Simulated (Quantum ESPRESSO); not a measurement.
## How the form of the Hubbard term moves the magnetism of BaVO3

One start of BaVO3 is run at each rung of the form of the Hubbard term.

Program: Quantum ESPRESSO 7.5. Level of theory: PBE with U = 1.92 eV on V d (atomic projectors); plane waves with GBRV 1.5 PBE potentials, no spin-orbit coupling (settings of the first rung). Results are calculated unless marked as measured.

## Step 1: Starting point

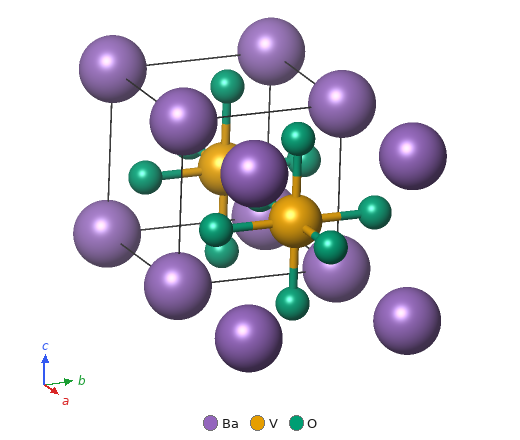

Start, viewed slightly off an axis; barium purple, vanadium orange, oxygen teal. 2×1×1 cells are drawn. Some periodic images of atoms are drawn too.

The cell comes from Materials Project 2023-11-01, a database of computed structures, and need not be the stable phase.

## Step 2: Rung 1, start ferro +

Input file pw.in:

```
&CONTROL
  calculation = 'scf'
  prefix = 'pwscf'
  outdir = './tmp'
  pseudo_dir = './pseudo'
  disk_io = 'nowf'
/
&SYSTEM
  ibrav = 0
  nat = 5
  ntyp = 3
  ecutwfc = 40
  ecutrho = 280
  nbnd = 31
  occupations = 'smearing'
  smearing = 'fd'
  degauss = 0.00999582
  nspin = 2
  starting_magnetization(1) = 0
  starting_magnetization(2) = 0.1538
  starting_magnetization(3) = 0
/
&ELECTRONS
  conv_thr = 1d-08
  electron_maxstep = 150
  mixing_beta = 0.3
/
ATOMIC_SPECIES
Ba    137.3270 ba_pbe_v1.uspp.F.UPF
V      50.9415 v_pbe_v1.4.uspp.F.UPF
O      15.9990 o_pbe_v1.2.uspp.F.UPF
CELL_PARAMETERS bohr
   7.5258059454    0.0000000000    0.0000000000
   0.0000000000    7.5258059454    0.0000000000
   0.0000000000    0.0000000000    7.5258059454
ATOMIC_POSITIONS crystal
Ba      0.0000000000    0.0000000000    0.0000000000
V       0.5000000000    0.5000000000    0.5000000000
O       0.5000000000    0.0000000000    0.5000000000
O       0.0000000000    0.5000000000    0.5000000000
O       0.5000000000    0.5000000000    0.0000000000
K_POINTS automatic
6 6 6 0 0 0
HUBBARD {atomic}
U V-3d 1.9200
```

Command:

```sh
OMP_NUM_THREADS=1 mpirun -n 2 pw.x -nk 2 -in pw.in > pw.out
```

Log:

```text
Program PWSCF v.7.5 starts

     Message from routine setup:
     using ibrav=0 with symmetry is DISCOURAGED, use correct ibrav instead

     K-points division:     npool     =       2
     Subspace diagonalization in iterative solution of the eigenvalue problem:

     bravais-lattice index     =            0
     lattice parameter (alat)  =       7.5258  a.u.
     unit-cell volume          =     426.2448 (a.u.)^3
     number of atoms/cell      =            5
     number of atomic types    =            3
     number of electrons       =        41.00
     number of Kohn-Sham states=           31
     kinetic-energy cutoff     =      40.0000  Ry
     charge density cutoff     =     280.0000  Ry
     scf convergence threshold =      1.0E-08
     mixing beta               =       0.3000
     number of iterations used =            8  plain     mixing
     Exchange-correlation= SLA  PW   PBE  PBE
                           (   1   4   3   4   0   0   0)
     Hubbard projectors: atomic
     Hubbard parameters of DFT+U (Dudarev formulation) in eV:
     U(V-3d) =  1.9200

     Internal variables: lda_plus_u =T, lda_plus_u_kind = 0

     Internal variables: orbital_resolved =F, hub_pot_fix =F, apply_U = F

     celldm(1)=   7.525806  celldm(2)=   0.000000  celldm(3)=   0.000000
     celldm(4)=   0.000000  celldm(5)=   0.000000  celldm(6)=   0.000000

     crystal axes: (cart. coord. in units of alat)
               a(1) = (   1.000000   0.000000   0.000000 )
               a(2) = (   0.000000   1.000000   0.000000 )
               a(3) = (   0.000000   0.000000   1.000000 )

     reciprocal axes: (cart. coord. in units 2 pi/alat)
               b(1) = (  1.000000  0.000000  0.000000 )
               b(2) = (  0.000000  1.000000  0.000000 )
               b(3) = (  0.000000  0.000000  1.000000 )

     PseudoPot. # 1 for Ba read from file:
     ba_pbe_v1.uspp.F.UPF
     Pseudo is Ultrasoft + core correction, Zval = 10.0

     PseudoPot. # 2 for V  read from file:
     v_pbe_v1.4.uspp.F.UPF
     Pseudo is Ultrasoft + core correction, Zval = 13.0

     PseudoPot. # 3 for O  read from file:
     o_pbe_v1.2.uspp.F.UPF
     Pseudo is Ultrasoft + core correction, Zval =  6.0

     atomic species   valence    mass     pseudopotential
     Ba               10.00   137.32700     Ba( 1.00)
     V                13.00    50.94150     V ( 1.00)
     O                 6.00    15.99900     O ( 1.00)

     Starting magnetic structure
     atomic species   magnetization
     Ba              0.000
     V               0.154
     O               0.000

     48 Sym. Ops., with inversion, found

   Cartesian axes

     site n.     atom                  positions (alat units)
         1        Ba     tau(   1) = (   0.0000000   0.0000000   0.0000000  )
         2        V      tau(   2) = (   0.5000000   0.5000000   0.5000000  )
         3        O      tau(   3) = (   0.5000000   0.0000000   0.5000000  )
         4        O      tau(   4) = (   0.0000000   0.5000000   0.5000000  )
         5        O      tau(   5) = (   0.5000000   0.5000000   0.0000000  )

     number of k points=    20  Fermi-Dirac smearing, width (Ry)=  0.0100
                       cart. coord. in units 2pi/alat
        k(    1) = (   0.0000000   0.0000000   0.0000000), wk =   0.0046296
        k(    2) = (   0.0000000   0.0000000   0.1666667), wk =   0.0277778
        k(    3) = (   0.0000000   0.0000000   0.3333333), wk =   0.0277778
        k(    4) = (   0.0000000   0.0000000  -0.5000000), wk =   0.0138889
        k(    5) = (   0.0000000   0.1666667   0.1666667), wk =   0.0555556
        [... 15 further k-points ...]

     Dense  grid:    33641 G-vectors     FFT dimensions: (  45,  45,  45)

     Smooth grid:    14531 G-vectors     FFT dimensions: (  32,  32,  32)

     Check: negative core charge=   -0.000003
     Generating pointlists ...
     new r_m :   0.2917 (alat units)  2.1951 (a.u.) for type    1
     new r_m :   0.2063 (alat units)  1.5522 (a.u.) for type    2
     new r_m :   0.2063 (alat units)  1.5522 (a.u.) for type    3

     Initial potential from superposition of free atoms

     starting charge      40.9838, renormalised to      41.0000

     negative rho (up, down):  4.662E-02 4.674E-02

     STARTING HUBBARD OCCUPATIONS:

     =================== HUBBARD OCCUPATIONS ===================
     ------------------------ ATOM    2 ------------------------
     Tr[ns(  2)] (up, down, total) =   3.00000  0.00000  3.00000
     Atomic magnetic moment for atom   2 =   3.00000
     [... lines left out ...]
     Number of occupied Hubbard levels =    3.0000

     Atomic wfc used for Hubbard projectors are NOT orthogonalized

     Starting wfcs are   35 randomized atomic wfcs

     Self-consistent Calculation

     iteration #  1     ecut=    40.00 Ry     beta= 0.30
     Davidson diagonalization with overlap
     ethr =  1.00E-02,  avg # of iterations =  3.2

     =================== HUBBARD OCCUPATIONS ===================
     ------------------------ ATOM    2 ------------------------
     Tr[ns(  2)] (up, down, total) =   2.07151  0.93450  3.00601
     Atomic magnetic moment for atom   2 =   1.13702
     [... lines left out ...]
     Number of occupied Hubbard levels =    3.0060

     negative rho (up, down):  4.566E-02 4.583E-02

     total energy              =    -312.12127192 Ry
     estimated scf accuracy    <       2.10672650 Ry

     total magnetization       =     1.00 Bohr mag/cell
     absolute magnetization    =     1.27 Bohr mag/cell

     iteration #  2     ecut=    40.00 Ry     beta= 0.30
     Davidson diagonalization with overlap
     ethr =  5.14E-03,  avg # of iterations =  2.0

     negative rho (up, down):  4.513E-02 4.537E-02

     total energy              =    -312.44154468 Ry
     estimated scf accuracy    <       0.90119677 Ry

     total magnetization       =     1.04 Bohr mag/cell
     absolute magnetization    =     1.90 Bohr mag/cell

     [... further iterations left out ...]

     iteration # 11     ecut=    40.00 Ry     beta= 0.30
     Davidson diagonalization with overlap
     ethr =  8.54E-09,  avg # of iterations =  1.5

     negative rho (up, down):  4.281E-02 4.514E-02

     total energy              =    -312.62972926 Ry
     estimated scf accuracy    <       0.00000016 Ry

     total magnetization       =     1.00 Bohr mag/cell
     absolute magnetization    =     1.52 Bohr mag/cell

     iteration # 12     ecut=    40.00 Ry     beta= 0.30
     Davidson diagonalization with overlap
     ethr =  3.84E-10,  avg # of iterations =  1.9

     negative rho (up, down):  4.281E-02 4.514E-02

     Magnetic moment per site  (integrated on atomic sphere of radius R)
     atom   1 (R=0.292)  charge=  6.8448  magn= -0.0026
     atom   2 (R=0.206)  charge=  9.6909  magn=  0.9600
     atom   3 (R=0.206)  charge=  5.4521  magn= -0.0769
     atom   4 (R=0.206)  charge=  5.4521  magn= -0.0769
     atom   5 (R=0.206)  charge=  5.4521  magn= -0.0769

     End of self-consistent calculation

     =================== HUBBARD OCCUPATIONS ===================
     ------------------------ ATOM    2 ------------------------
     Tr[ns(  2)] (up, down, total) =   2.83483  1.60416  4.43899
     Atomic magnetic moment for atom   2 =   1.23067
     [... lines left out ...]
     Number of occupied Hubbard levels =    4.4390

     [... lines left out ...]
     the Fermi energy is    11.9456 ev

!    total energy              =    -312.62972932 Ry
     estimated scf accuracy    <          8.8E-10 Ry
     smearing contrib. (-TS)   =      -0.00741055 Ry
     internal energy E=F+TS    =    -312.62231877 Ry

     The total energy is F=E-TS. E is the sum of the following terms:
     one-electron contribution =     -94.82366822 Ry
     hartree contribution      =      71.82091507 Ry
     xc contribution           =     -69.39048013 Ry
     ewald contribution        =    -220.38745550 Ry
     Hubbard energy            =       0.15837001 Ry

     total magnetization       =     1.00 Bohr mag/cell
     absolute magnetization    =     1.52 Bohr mag/cell

     convergence has been achieved in  12 iterations

=------------------------------------------------------------------------------=
   JOB DONE.
=------------------------------------------------------------------------------=
```

It took 25 s on 2 MPI ranks of Arm Neoverse V1, shared host; peak memory 0.27 GiB; 50 s of CPU time.

Spin moment in the atom's sphere by atom:

| atom | spin moment in the atom's sphere (μB) |
| --- | --- |
| Ba1 | -0.003 |
| V2 | 0.960 |
| O3 | -0.077 |
| O4 | -0.077 |
| O5 | -0.077 |

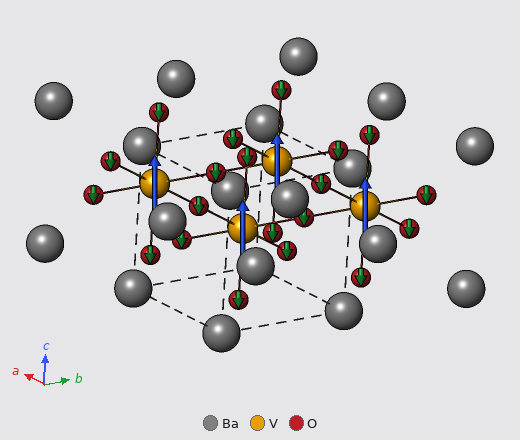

Spin moment in the atom's sphere as arrows, the longest 0.96 μB. Up and down stand for the sign. Arrows give size and sign along the axis of quantisation, drawn up and down the page. Each arrow also spans its atom, so small moments look longer than they are. The two directions have two colours. 2×2×1 cells are drawn. Some periodic images of atoms are drawn too.

Read from the output:

```yaml
magnetization: 0.998 μB
final_state: ferromagnetic
```

## Step 3: Rung 2, start ferro +

pw.in, as its differences from that of step 2:

```diff
@@ -43,3 +43,3 @@
 6 6 6 0 0 0
-HUBBARD {atomic}
+HUBBARD {norm-atomic}
 U V-3d 1.9200
```

Log:

```text
     [... lines left out ...]
Program PWSCF v.7.5 starts
     [... lines left out ...]
     number of atoms/cell      =            5
     [... lines left out ...]
     number of electrons       =        41.00
     number of Kohn-Sham states=           31
     kinetic-energy cutoff     =      40.0000  Ry
     charge density cutoff     =     280.0000  Ry
     scf convergence threshold =      1.0E-08
     [... lines left out ...]
     48 Sym. Ops., with inversion, found
     [... lines left out ...]
     number of k points=    20  Fermi-Dirac smearing, width (Ry)=  0.0100
     [... lines left out ...]
     iteration # 12     ecut=    40.00 Ry     beta= 0.30
     [... lines left out ...]
     Magnetic moment per site  (integrated on atomic sphere of radius R)
     atom   1 (R=0.292)  charge=  6.8448  magn= -0.0026
     atom   2 (R=0.206)  charge=  9.6912  magn=  0.9621
     atom   3 (R=0.206)  charge=  5.4521  magn= -0.0777
     atom   4 (R=0.206)  charge=  5.4521  magn= -0.0777
     atom   5 (R=0.206)  charge=  5.4521  magn= -0.0777
     [... lines left out ...]
     Tr[ns(  2)] (up, down, total) =   2.85567  1.60164  4.45731
     [... lines left out ...]
     the Fermi energy is    11.9402 ev
!    total energy              =    -312.63013599 Ry
     estimated scf accuracy    <          5.6E-10 Ry
     smearing contrib. (-TS)   =      -0.00735550 Ry
     [... lines left out ...]
     total magnetization       =     1.00 Bohr mag/cell
     absolute magnetization    =     1.52 Bohr mag/cell
     convergence has been achieved in  12 iterations
```

Wall time 25 s (2 MPI ranks); peak memory 0.38 GiB.

Spin moment in the atom's sphere by atom:

| atom | spin moment in the atom's sphere (μB) |
| --- | --- |
| Ba1 | -0.003 |
| V2 | 0.962 |
| O3 | -0.078 |
| O4 | -0.078 |
| O5 | -0.078 |

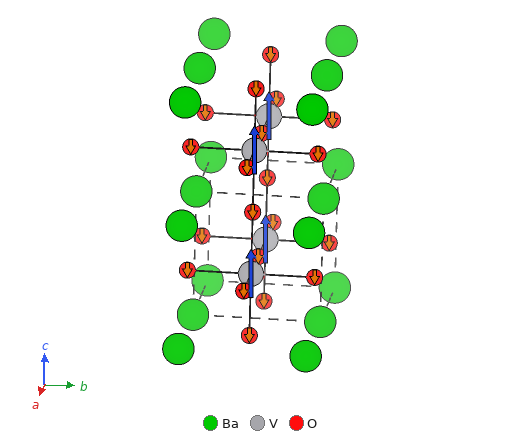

Spin moment in the atom's sphere as arrows, the longest 0.962 μB. Up and down stand for the sign. Arrows give size and sign along the axis of quantisation, drawn up and down the page. Each arrow also spans its atom, so small moments look longer than they are. The two directions have two colours. 2×1×2 cells are drawn. Some periodic images of atoms are drawn too.

Read from the output:

| Item | Value |
| --- | --- |
| magnetization | 0.999 μB |
| final state | ferromagnetic |

## Step 4: Rung 3, start ferro +

pw.in, as its differences from that of step 3:

```diff
@@ -43,3 +43,3 @@
 6 6 6 0 0 0
-HUBBARD {norm-atomic}
+HUBBARD {ortho-atomic}
 U V-3d 1.9200
```

Log:

```text
     [... lines left out ...]
Program PWSCF v.7.5 starts
     [... lines left out ...]
     number of atoms/cell      =            5
     [... lines left out ...]
     number of electrons       =        41.00
     number of Kohn-Sham states=           31
     kinetic-energy cutoff     =      40.0000  Ry
     charge density cutoff     =     280.0000  Ry
     scf convergence threshold =      1.0E-08
     [... lines left out ...]
     48 Sym. Ops., with inversion, found
     [... lines left out ...]
     number of k points=    20  Fermi-Dirac smearing, width (Ry)=  0.0100
     [... lines left out ...]
     iteration # 12     ecut=    40.00 Ry     beta= 0.30
     [... lines left out ...]
     Magnetic moment per site  (integrated on atomic sphere of radius R)
     atom   1 (R=0.292)  charge=  6.8452  magn= -0.0033
     atom   2 (R=0.206)  charge=  9.6768  magn=  0.9529
     atom   3 (R=0.206)  charge=  5.4557  magn= -0.0718
     atom   4 (R=0.206)  charge=  5.4557  magn= -0.0718
     atom   5 (R=0.206)  charge=  5.4557  magn= -0.0718
     [... lines left out ...]
     Tr[ns(  2)] (up, down, total) =   2.25495  1.00089  3.25584
     [... lines left out ...]
     the Fermi energy is    11.9363 ev
!    total energy              =    -312.64994526 Ry
     estimated scf accuracy    <          3.6E-09 Ry
     smearing contrib. (-TS)   =      -0.00752875 Ry
     [... lines left out ...]
     total magnetization       =     1.00 Bohr mag/cell
     absolute magnetization    =     1.48 Bohr mag/cell
     convergence has been achieved in  12 iterations
```

Elapsed: 25 s, on 2 MPI ranks; peak memory 0.39 GiB.

Numbers from this step:

* magnetization: 0.999 μB
* final state: ferromagnetic
* largest moment: 0.9529 μB

## Step 5: Rung 4, start ferro +

pw.in, as its differences from that of step 4:

```diff
@@ -43,3 +43,4 @@
 6 6 6 0 0 0
-HUBBARD {ortho-atomic}
-U V-3d 1.9200
+HUBBARD {atomic}
+U V-3d 2.8200
+J0 V-3d 0.9000
```

Log:

```text
     [... lines left out ...]
Program PWSCF v.7.5 starts
     [... lines left out ...]
     number of atoms/cell      =            5
     [... lines left out ...]
     number of electrons       =        41.00
     number of Kohn-Sham states=           31
     kinetic-energy cutoff     =      40.0000  Ry
     charge density cutoff     =     280.0000  Ry
     scf convergence threshold =      1.0E-08
     [... lines left out ...]
     48 Sym. Ops., with inversion, found
     [... lines left out ...]
     number of k points=    20  Fermi-Dirac smearing, width (Ry)=  0.0100
     [... lines left out ...]
     iteration # 14     ecut=    40.00 Ry     beta= 0.30
     [... lines left out ...]
     Magnetic moment per site  (integrated on atomic sphere of radius R)
     atom   1 (R=0.292)  charge=  6.8453  magn= -0.0042
     atom   2 (R=0.206)  charge=  9.6689  magn=  1.0449
     atom   3 (R=0.206)  charge=  5.4600  magn= -0.1103
     atom   4 (R=0.206)  charge=  5.4600  magn= -0.1103
     atom   5 (R=0.206)  charge=  5.4600  magn= -0.1103
     [... lines left out ...]
     Tr[ns(  2)] (up, down, total) =   2.86474  1.49579  4.36052
     [... lines left out ...]
     the Fermi energy is    11.8481 ev
!    total energy              =    -312.57390192 Ry
     estimated scf accuracy    <          3.1E-10 Ry
     smearing contrib. (-TS)   =      -0.00749679 Ry
     [... lines left out ...]
     total magnetization       =     1.00 Bohr mag/cell
     absolute magnetization    =     1.74 Bohr mag/cell
     convergence has been achieved in  14 iterations
```

Run time: 28 s. Hardware: 2 MPI ranks; peak memory 0.42 GiB.

Read from the output:

* magnetization: 1 μB
* final state: ferromagnetic
* largest moment: 1.045 μB

## Step 6: Rung 5, start ferro +

pw.in, as its differences from that of step 5:

```diff
@@ -45,2 +45,2 @@
 U V-3d 2.8200
-J0 V-3d 0.9000
+J V-3d 0.9000
```

Log:

```text
     [... lines left out ...]
Program PWSCF v.7.5 starts
     [... lines left out ...]
     number of atoms/cell      =            5
     [... lines left out ...]
     number of electrons       =        41.00
     number of Kohn-Sham states=           31
     kinetic-energy cutoff     =      40.0000  Ry
     charge density cutoff     =     280.0000  Ry
     scf convergence threshold =      1.0E-08
     [... lines left out ...]
     48 Sym. Ops., with inversion, found
     [... lines left out ...]
     number of k points=    20  Fermi-Dirac smearing, width (Ry)=  0.0100
     [... lines left out ...]
     iteration # 12     ecut=    40.00 Ry     beta= 0.30
     [... lines left out ...]
     Magnetic moment per site  (integrated on atomic sphere of radius R)
     atom   1 (R=0.292)  charge=  6.8447  magn= -0.0037
     atom   2 (R=0.206)  charge=  9.6922  magn=  0.9682
     atom   3 (R=0.206)  charge=  5.4523  magn= -0.0804
     atom   4 (R=0.206)  charge=  5.4523  magn= -0.0804
     atom   5 (R=0.206)  charge=  5.4523  magn= -0.0804
     [... lines left out ...]
     Tr[ns(  2)] (up, down, total) =   2.84451  1.59117  4.43567
     [... lines left out ...]
     the Fermi energy is    11.8709 ev
!    total energy              =    -312.63431744 Ry
     estimated scf accuracy    <          3.1E-09 Ry
     smearing contrib. (-TS)   =      -0.00730044 Ry
     [... lines left out ...]
     total magnetization       =     1.00 Bohr mag/cell
     absolute magnetization    =     1.55 Bohr mag/cell
     convergence has been achieved in  12 iterations
```

The job ended after 25 s (2 MPI ranks; peak memory 0.34 GiB).

This step gave:

| Quantity | Value |
| --- | --- |
| magnetization | 1 μB |
| final state | ferromagnetic |
| largest moment | 0.9682 μB |

## Step 7: Side by side

Ladder, by row:

| rung | U | state from the first start | moment, first (μB) | CPU time (s) |
| --- | --- | --- | --- | --- |
| 1 | V d U 1.92 Dudarev atomic | ferromagnetic | 0.96 | 49.88 |
| 2 | V d U 1.92 Dudarev norm-atomic | ferromagnetic | 0.9621 | 50.31 |
| 3 | V d U 1.92 Dudarev ortho-atomic | ferromagnetic | 0.9529 | 49.42 |
| 4 | V d U 2.82 J 0.9 with J0 atomic | ferromagnetic | 1.045 | 56.18 |
| 5 | V d U 2.82 J 0.9 Liechtenstein atomic | ferromagnetic | 0.9682 | 48.92 |

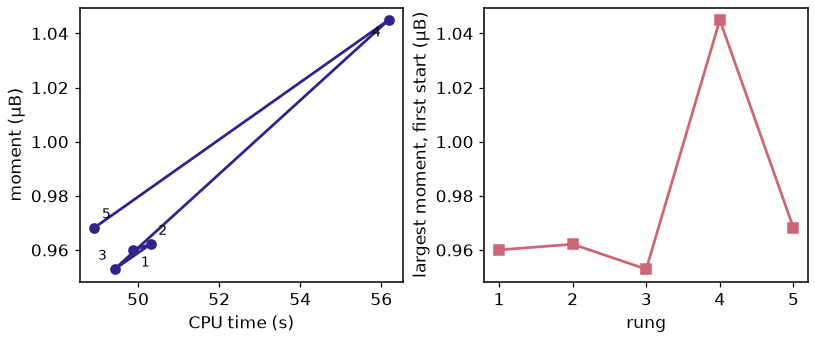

Result against cost, rungs numbered as in the table, and the moment by rung.

## Step 8: Outcome

- range of the largest moment, first start: 0.953 to 1.04 μB
- range of CPU time: 49 s to 56 s

**Reading.** At one U the projectors alone (rungs 1, 2 and 3) move the moment of the first start from 0.9529 to 0.9621 μB. The last rungs raise U by J and add J in two forms, which give 1.04 and 0.968 μB. Energies are free energies at an electronic temperature of 1580 K, which lowers moments and differences where the moments are itinerant. The smearing term is large for its width, so states at the Fermi level are partly filled: at this level the cell is a metal or has a gap of a few widths at most. Degenerate orbitals of a corrected shell are partly filled. Whether a state of lower symmetry lies under this one was not tested; under a U it often does.

[Logs and program files are shortened in this print: banners, set-up blocks, solver, clock and traceback lines can be left out without a mark of their own.]

[Logs are printed without paths, hosts, clocks, repeated set-up lines and the standing remarks that a program may print on its own settings, such as how far it seeks lower states.]

[Hosts, paths, dates, database ids (printed as entryN), source tags and the programs' standing remarks are cut or masked in the printed files.]

[Where a cell is said to come from a database of computed structures, the database is the Materials Project.]
